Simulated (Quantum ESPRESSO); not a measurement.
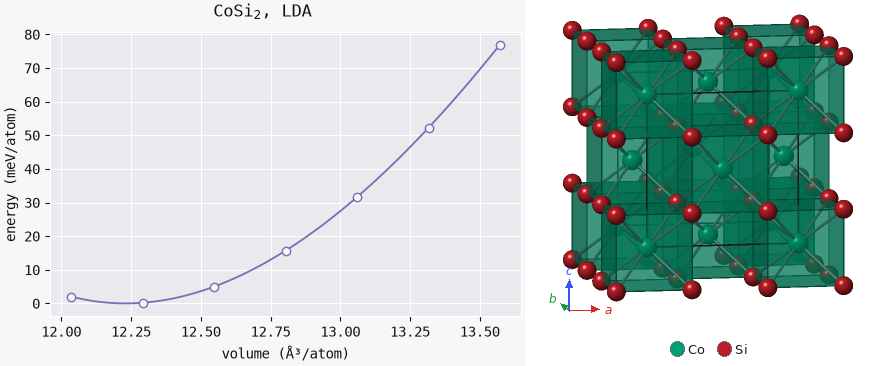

The figure shows the energy against volume for CoSi₂, space group Fm-3m (No. 225). The conventional cell is drawn beside the plot.

Cell as given: a = 3.787 Å, b = 3.787 Å, c = 3.787 Å, α = 60.00°, β = 60.00°, γ = 60.00°; 3 atoms.

How it was computed, with Quantum ESPRESSO 7.5: plane-wave DFT, collinear spins; energies at scaled volumes of the given cell, shape and fractions fixed, counted from the fit's minimum, third-order Birch-Murnaghan fit. Level: LDA, collinear spin.

- k mesh: 9×9×9
- occupations: Fermi–Dirac
- smearing width: 0.05 eV
- potentials: GBRV 1.5 LDA
- wave cutoff: 761.9 eV
- density cutoff: 6095 eV

> What equilibrium volume and bulk modulus follow from the curve?

A third-order Birch–Murnaghan fit gives V0 = 12.23 Å³/atom, B0 = 203 GPa and B′ = 4.6.

Run time: the LDA equation of state behind this (3 atoms in its input) took 5.4 min of wall time on 2 MPI ranks of Arm Neoverse V2. Command: `OMP_NUM_THREADS=1 mpirun -n 2 pw.x -nk 2 -in pw.in > pw.out`. The host was shared with other jobs, which can slow a run.
